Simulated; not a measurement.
# MgH2 (P4_2/mnm):H_i (4-fold void), thermodynamic levels from a 72-atom cell

Aim: at which Fermi levels does H_i (4-fold void) in MgH2 (P4_2/mnm) change its charge? The model is a cell of 72 host atoms with 1 H put in.

Main program and level: unnamed code; place-levels on PBEsol runs: charge-transition levels and formation energies with image-charge correction and potential alignment at the atomic sites.

### Step 1. The structure

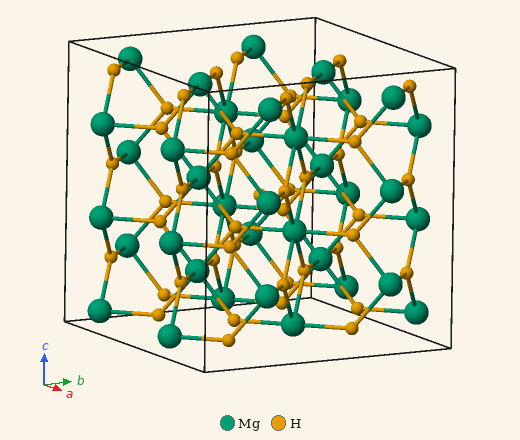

Start, viewed slightly off an axis; magnesium teal, hydrogen orange. Some periodic images of atoms are drawn too.

The cell holds 73 atoms: 24 Mg and 49 H. Its edges and angles: a = 8.954 Å, b = 8.954 Å, c = 9.023 Å, α = 90.0°, β = 90.0°, γ = 90.0°. It derives from MgH2 (space group P4_2/mnm). Nearest the centre at fractional (0.250, 0.000, 0.750): H73 at 0.00 Å, H33 at 1.79 Å, H36 at 1.79 Å, H16 at 1.79 Å, H17 at 1.79 Å, Mg31 at 2.36 Å, Mg14 at 2.36 Å, Mg50 at 2.36 Å.

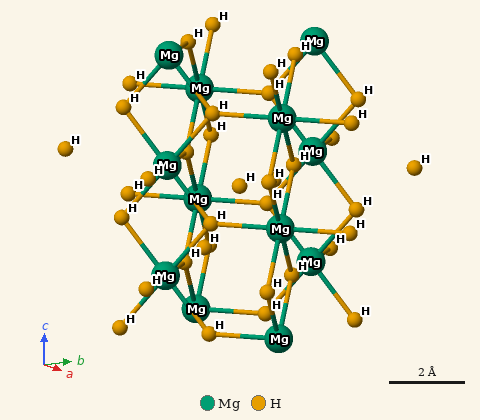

The atoms within 5 Å of the centre. Bonds to atoms that aren't drawn are left out.

Structure file:

```xyz
73
Lattice="8.9544 0.0000 0.0000 0.0000 8.9544 0.0000 0.0000 0.0000 9.0232" Properties=species:S:1:pos:R:3 pbc="T T T"
Mg    2.2386    2.2386    1.5039
Mg    0.0000    0.0000    0.0000
H     3.1141    3.1141    0.0000
H     3.6017    0.8755    1.5039
H     1.3631    1.3631    0.0000
H     0.8755    3.6017    1.5039
Mg    2.2386    2.2386    4.5116
Mg    0.0000    0.0000    3.0077
H     3.1141    3.1141    3.0077
H     3.6017    0.8755    4.5116
H     1.3631    1.3631    3.0077
H     0.8755    3.6017    4.5116
Mg    2.2386    2.2386    7.5194
Mg    0.0000    0.0000    6.0155
H     3.1141    3.1141    6.0155
H     3.6017    0.8755    7.5194
H     1.3631    1.3631    6.0155
H     0.8755    3.6017    7.5194
Mg    2.2386    6.7158    1.5039
Mg    0.0000    4.4772    0.0000
H     3.1141    7.5913    0.0000
H     3.6017    5.3527    1.5039
H     1.3631    5.8403    0.0000
H     0.8755    8.0789    1.5039
Mg    2.2386    6.7158    4.5116
Mg    0.0000    4.4772    3.0077
H     3.1141    7.5913    3.0077
H     3.6017    5.3527    4.5116
H     1.3631    5.8403    3.0077
H     0.8755    8.0789    4.5116
Mg    2.2386    6.7158    7.5194
Mg    0.0000    4.4772    6.0155
H     3.1141    7.5913    6.0155
H     3.6017    5.3527    7.5194
H     1.3631    5.8403    6.0155
H     0.8755    8.0789    7.5194
Mg    6.7158    2.2386    1.5039
Mg    4.4772    0.0000    0.0000
H     7.5913    3.1141    0.0000
H     8.0789    0.8755    1.5039
H     5.8403    1.3631    0.0000
H     5.3527    3.6017    1.5039
Mg    6.7158    2.2386    4.5116
Mg    4.4772    0.0000    3.0077
H     7.5913    3.1141    3.0077
H     8.0789    0.8755    4.5116
H     5.8403    1.3631    3.0077
H     5.3527    3.6017    4.5116
Mg    6.7158    2.2386    7.5194
Mg    4.4772    0.0000    6.0155
H     7.5913    3.1141    6.0155
H     8.0789    0.8755    7.5194
H     5.8403    1.3631    6.0155
H     5.3527    3.6017    7.5194
Mg    6.7158    6.7158    1.5039
Mg    4.4772    4.4772    0.0000
H     7.5913    7.5913    0.0000
H     8.0789    5.3527    1.5039
H     5.8403    5.8403    0.0000
H     5.3527    8.0789    1.5039
Mg    6.7158    6.7158    4.5116
Mg    4.4772    4.4772    3.0077
H     7.5913    7.5913    3.0077
H     8.0789    5.3527    4.5116
H     5.8403    5.8403    3.0077
H     5.3527    8.0789    4.5116
Mg    6.7158    6.7158    7.5194
Mg    4.4772    4.4772    6.0155
H     7.5913    7.5913    6.0155
H     8.0789    5.3527    7.5194
H     5.8403    5.8403    6.0155
H     5.3527    8.0789    7.5194
H     2.2386    0.0000    6.7674
```

Known beforehand: the electronic dielectric constant, (4.16, 4.16, 4.21), and the static one, (11.89, 11.89, 8.50), from a response run on this crystal (DFPT, PBEsol) at that run's own cell.

The cell's shortest repeat is 9.0 Å.

### Step 2. What was run first

A transition level is the Fermi level at which two charge states cost the same, so each charge needs its own total energy, at its own relaxed structure.

Random displacements of about 0.05 Å break the site symmetry at the start, so that the relaxation can reach a distorted minimum if there is one. Forces are taken at the zone centre alone. The cell holds 1 electron more than the neutral one, with a uniform background that keeps it neutral on the whole.

The sampling was tested on the host first: at the k-points planned (1x1x1 Gamma-centred) its energy lies 0.018 eV an atom from the dense-mesh value, under the bound of 0.02 eV set for this test; that bounds the host's error, not the defect's.

One of the inputs; charge, spin and start change from state to state.

Input file qm1.relax_smeared/input.yaml:

```yaml
crystal:
  lattice:
    - [4.47718515, 0.0, 0.0]
    - [0.0, 4.47718515, 0.0]
    - [0.0, 0.0, 3.0077407]
  atoms:
    - { symbol: Mg, position: [0.5, 0.5, 0.5] }
    - { symbol: Mg, position: [0.0, 0.0, 0.0] }
    - { symbol: H, position: [0.69554375, 0.69554375, 0.0] }
    - { symbol: H, position: [0.80445625, 0.19554375, 0.5] }
    - { symbol: H, position: [0.30445625, 0.30445625, 0.0] }
    - { symbol: H, position: [0.19554375, 0.80445625, 0.5] }
  supercell: [2, 2, 3]
  defects: [{ interstitial: { symbol: H, position: [0.25, 0.0, 0.75] } }]
total_charge: -1
basis:
  ecutwfc: 420
  xc_grid: 2
hamiltonian:
  xc: pbesol
kpoints:
  mp_grid: { grid: [1, 1, 1] }
scf:
  occupations: { method: fermi_dirac, width: 0.01 }
  max_iter: 100
output:
  forces: true
  charged_corrections: { epsilon: [4.16, 4.16, 4.21], static_epsilon: [11.89, 11.89, 8.5] }
relax:
  f_tol: 0.01
  max_steps: 80
  random_displacement: { amplitude: 0.05, seed: 9167 }
checkpoint:
  write: "../qm1.relax_smeared.run"
  compress: false
  write_wavefunctions: true
  write_every: 100000
```

Run with:

```
dft run input.yaml --threads 4 --pin off --max-ram 7536MiB --backend cpu --events-out ev --progress --plain --runs-dir out
```

The run of this state that the levels use, under PBEsol:

Input file qm1.point/input.yaml:

```yaml
crystal:
  checkpoint: "../qm1.relax_smeared.run"
  host: checkpoint
total_charge: -1
basis:
  ecutwfc: 420
  xc_grid: 2
hamiltonian:
  xc: pbesol
kpoints:
  mp_grid: { grid: [1, 1, 1] }
scf:
  occupations: { method: fermi_dirac, width: 0.01 }
  max_iter: 100
output:
  forces: true
  eigenvalues: true
  charged_corrections:
    epsilon: [4.16, 4.16, 4.21]
    static_epsilon: [11.89, 11.89, 8.5]
    defect_position: [0.25, 0.0, 0.75]
  eigenstates: { localisation: true }
  populations: true
  band_densities: [{ bands: [v1, v1] }, { bands: [c1, c1] }]
  write_density: true
  write_potential: true
  volumetric_format: npy
checkpoint:
  read: "../qm1.relax_smeared.run"
  write: "../qm1.point.run"
  compress: false
  write_wavefunctions: false
  write_every: 100000
```

Relaxations under PBEsol at the zone centre alone; times on 4 threads of Arm Neoverse V2, shared host:

| charge | moment (μB) | occupations | outcome | steps | largest displacement against the far atoms (Å) | time |
| --- | --- | --- | --- | --- | --- | --- |
| −1 | 0 | fermi-dirac | converged | 6 | 0.52 | 13 s |
| +1 | 0 | fermi-dirac | converged | 13 | 1.44 | 26 s |

Single points under PBEsol at the zone centre alone; times on 4 threads of Arm Neoverse V2, shared host:

| charge | moment (μB) | occupations | outcome | time |
| --- | --- | --- | --- | --- |
| −1 | 0 | fermi-dirac | converged | 2.4 s |
| +1 | 0 | fermi-dirac | converged | 2.4 s |

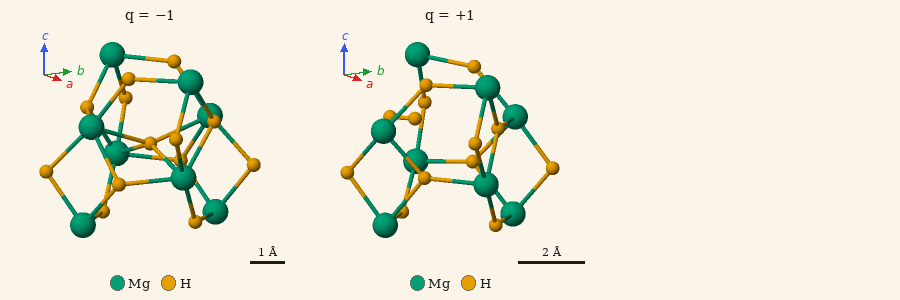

The structures near the centre after relaxation with PBEsol, by charge.

Distances (Å) from H73 to the nearest atoms after relaxation with PBEsol:

| charge | moment (μB) | 1. | 2. | 3. | 4. | 5. | 6. |
| --- | --- | --- | --- | --- | --- | --- | --- |
| −1 | 0 | Mg 2.14 | Mg 2.15 | Mg 2.15 | Mg 2.16 | H 2.29 | H 2.29 |
| +1 | 0 | H 0.79 | Mg 2.23 | Mg 2.33 | Mg 2.34 | H 2.45 | H 2.45 |

### Step 3. Placing the levels, PBEsol

A charged cell interacts with its images and the background, and its potential has another zero than the host's. place-levels removes the first by a point-charge model, screened by the static dielectric constant since the ions have relaxed around the charge, and the second by comparing potentials at atoms far from the defect.

The host is a run of the defect-free crystal in the same cutoffs, grids and k-points, so that basis and sampling errors cancel in part in the differences. Its band edges come from a run of the primitive cell that searches the zone for them. The host is run in a cell of 18 atoms on a matching mesh. Chemical potentials are energies per atom of H (H2 molecule), run with the same functional and cutoff.

Input file levels.point.yaml:

```yaml
host:
  run: host.point.run
  levels_from: { run: edges.point.run }
states: [qm1.point.run, qp1.point.run]
geometry_from:
  qm1.point.run: qm1.relax_smeared.run
  qp1.point.run: qp1.relax_smeared.run
  host.point.run: host.relax.run
chemical_potentials:
  H:
    energy: -15.609288
    dataset: "<sha256 of the dataset>"
epsilon: [4.16, 4.16, 4.21]
static_epsilon: [11.89, 11.89, 8.5]
vertical:
  - { from: qm1.point.run, to: qm1.point_neutral.run }
  - { from: qp1.point.run, to: qp1.point_neutral.run }
```

Run with:

```
dft place-levels levels.point.yaml -- --threads 4 --pin off --max-ram 7536MiB
```

Numbers of over 12 decimals in the logs are rounded to 6 here.

Log:

```text
[... repeated set-up lines and file paths are left out, and long positions are rounded to six places ...]
(+1/-1) 2.446 eV above the valence edge, 1.027 eV under the conduction edge
formation energy of charge +1: -1.101 eV with the Fermi level at the valence edge
formation energy of charge -1: +3.791 eV with the Fermi level at the valence edge
vertical -1 to 0: no energy, since no alignment is typed
  the change from vertical[0].from (qm1.point.run) to vertical[0].to (qm1.point_neutral.run): by its potential at epsilon [4.16, 4.16, 4.21] it stands at 0.249 0.999 0.751, with an rms radius of about 2.5 Å (1.6 1.6 1.1 Å across the planes of the cell's [...]
vertical +1 to 0: no energy, since no alignment is typed
  the change from vertical[1].from (qp1.point.run) to vertical[1].to (qp1.point_neutral.run): by its spins about the atoms it stands at 0.103 0.900 0.833, with an rms radius of about 3.7 Å (2.2 2.2 2.0 Å across the planes of the cell's vectors); [...]
  edges by pbesol of host.levels_from (edges.point.run), its mesh sampled to repeats of 26.86 Å (the valence edge +0.430 eV and the conduction edge -0.941 eV from those of the host's own run), gap 3.473 eV; the host is sampled to repeats of 8.95 Å
  the defect's cells are sampled to repeats of 8.95 Å, like sampling
  charge +1: -46670.8711 eV with its correction of +0.228 eV, at epsilon [11.89, 11.89, 8.5], aligned at sites: +0.0159 eV, mean over 36 atomic sites at or beyond 4.48 Å from the defect at [0.2500, 0.0000, 0.7500], with +0.000000 for the charge's moments and [...]
  charge -1: -46661.9730 eV with its correction of +0.161 eV, at epsilon [11.89, 11.89, 8.5], aligned at sites: +0.0506 eV, mean over 36 atomic sites at or beyond 4.48 Å from the defect at [0.2500, 0.0000, 0.7500], with +0.000000 for the charge's moments and [...]
  of states[1] (qp1.point.run): it parts from the run at its places by a charge that spreads by about 2.2 Å along one vector (1.6 Å or more is wide), by the spins about the atoms, where the cell does not tell a trapped carrier from a band state. [...]
  of states[0] (qm1.point.run): it parts from the run at its places by a charge that spreads by about 1.6 Å along one vector (1.6 Å or more is wide), by its potential at epsilon [4.16, 4.16, 4.21], taken for that of held ions (one typed too small widens it), [...]
  of vertical[0].from (qm1.point.run): its only k-point is the zone centre, where a defect's energies can be off by tenths of an eV or more: see "From the zone centre to a mesh" in the quickstart; [...]
  of vertical[0].to (qm1.point_neutral.run): its only k-point is the zone centre, where a defect's energies can be off by tenths of an eV or more: see "From the zone centre to a mesh" in the quickstart; [...]
  of vertical[1].from (qp1.point.run): its only k-point is the zone centre, where a defect's energies can be off by tenths of an eV or more: see "From the zone centre to a mesh" in the quickstart; [...]
  of vertical[1].to (qp1.point_neutral.run): its only k-point is the zone centre, where a defect's energies can be off by tenths of an eV or more: see "From the zone centre to a mesh" in the quickstart; [...]
```

It took 0.24 s on 4 threads of Arm Neoverse V2, shared host.

Levels between the charges placed, in eV above the valence top:

|  | gap (eV) | (+1/−1) |
| --- | --- | --- |
| PBEsol | 3.47 | 2.45 |

Corrections by state:

| charge | moment (μB) | image terms and alignment (eV) | band filling (eV) | ε used | over the lowest of its charge, as the program ranks them, band filling apart (eV) |
| --- | --- | --- | --- | --- | --- |
| +1 | 0.0 | 0.228 | - | principal values (8.50, 11.89, 11.89) | 0.000 |
| −1 | 0.0 | 0.161 | - | principal values (8.50, 11.89, 11.89) | 0.000 |

The charged structures listed were also run neutral, and place-levels reads from each pair, by the potential or the spins, how wide the charge is by which they differ; that can be the carrier of either run.

| charge | rms radius (Å) | spread where it is widest against the cell (Å) | wide from (Å) | reading |
| --- | --- | --- | --- | --- |
| +1 | 3.7 | 2.17 | 1.55 | wide |
| −1 | 2.5 | 1.57 | 1.55 | wide |

The neutral runs of these pairs need not share the spin of the lowest neutral state, and very wide values only mean spread over the cell.

From the program's caveats on the states, each cut to its opening words:

- charge +1: it parts from the run at its places by a charge that spreads by about 2.2 Å along one vector (1.6 Å or more is wide), by the spins about the atoms, where the [...]
- charge +1, −1: its only k-point is the zone centre, where a defect's energies can be off by tenths of an eV or more
- charge +1: its displacements don't fall off away from the defect: farther atoms stand 0.043 Å off the host's places
- charge −1: it parts from the run at its places by a charge that spreads by about 1.6 Å along one vector (1.6 Å or more is wide), by its potential at epsilon [4.16, 4.16, [...]
- charge −1: its displacements don't fall off away from the defect: farther atoms stand 0.066 Å off the host's places

The host's formation energy from the elements is -0.207 eV per atom; it sets how far the chemical potentials can move.

Limit set by the element alone; other compounds of these elements are not counted. Chemical potentials from the elements' reference states: H 0.00 eV, Mg -0.62 eV. Formation energies (H-rich), with the Fermi level at the valence top and at the conduction bottom (gap 3.47 eV):

| charge | at valence top (eV) | at conduction bottom (eV) | correction included (eV) |
| --- | --- | --- | --- |
| +1 | -1.10 | 2.37 | 0.23 |
| −1 | 3.79 | 0.32 | 0.16 |

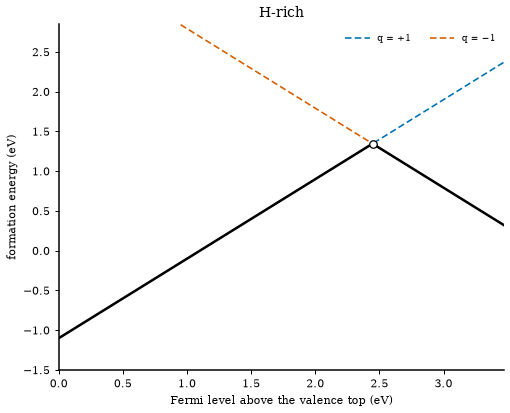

Formation energy against Fermi level; the thick line follows the lowest charge state and circles mark the transition levels.

Limit set by the element alone; other compounds of these elements are not counted. Chemical potentials from the elements' reference states: Mg 0.00 eV, H -0.31 eV. Formation energies (Mg-rich), with the Fermi level at the valence top and at the conduction bottom (gap 3.47 eV):

| charge | at valence top (eV) | at conduction bottom (eV) | correction included (eV) |
| --- | --- | --- | --- |
| +1 | -0.79 | 2.68 | 0.23 |
| −1 | 4.10 | 0.63 | 0.16 |

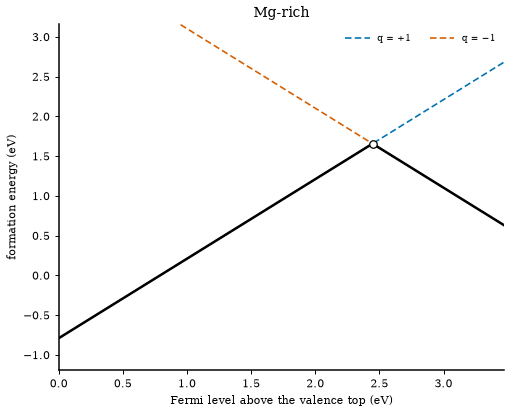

Formation energy against Fermi level; the thick line follows the lowest charge state and circles mark the transition levels.

The charge transition levels (eV, zero at the valence-band top of the host):

|  | conduction bottom | valence top |
| --- | --- | --- |
| H_i (4-fold void) | 3.47 | 0.00 |

|  | level | energy (eV) |
| --- | --- | --- |
| H_i (4-fold void) | (+1/−1) | 2.45 |

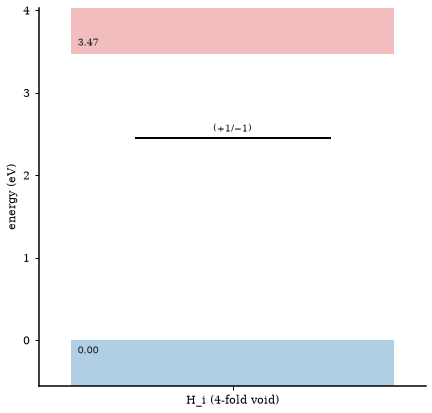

Charge transition levels. Shaded: valence and conduction bands.

### Step 4. Summary of results

| Property | Result |
| --- | --- |
| gap of the host | 3.47 eV (PBEsol) |
| level (plus 1/minus 1) | 2.45 eV above the valence top |
| lowest of the charges placed, just above the valence top (0.02 eV) | +1 |
| lowest of the charges placed, just below the conduction bottom (0.02 eV) | −1 |
| lowest formation energy at mid-gap of the charges run, H-rich | 0.64 eV |
| lowest formation energy at mid-gap of the charges run, Mg-rich | 0.95 eV |

**Reading.** Of the charges placed (−1 and +1), the lowest changes at 2.45 eV (+1/−1) above the valence top, in a gap of 3.47 eV. Charge 0 is missing from the list. Charges above +1 and below −1 were not placed, so these runs say nothing of levels that involve them. States placed: +1 at 0 μB; −1 at 0 μB. Other spin states or structures, where not listed, weren't placed. At charge +1 the atom put in ends up to 1.4 Å from its starting place, so the name tells the start alone and the levels can join different sites. What this leaves open: sampling at the zone centre alone can move energies of charged and open-shell states by tenths of an eV or more in cells of this size; the images are only 9.0 Å apart; PBEsol makes the gap too small and tends to spread out bound carriers.

[Logs are printed without paths, hosts, clocks, repeated set-up lines and the standing remarks that a program may print on its own settings, such as how far it seeks lower states.]

[Hosts, paths, dates, database ids (printed as entryN), source tags and the programs' standing remarks are cut or masked in the printed files.]

[Where a table of states has a column of steps, it counts the stored structures, which are thinned; the runs took as many ionic steps or more.]

[A defect's name tells the site on which it was built; relaxed atoms can leave that site.]

[For some hosts the program warned that the k-mesh of the response run may be too coarse for force constants and the static dielectric constant; such warnings are not shown here.]
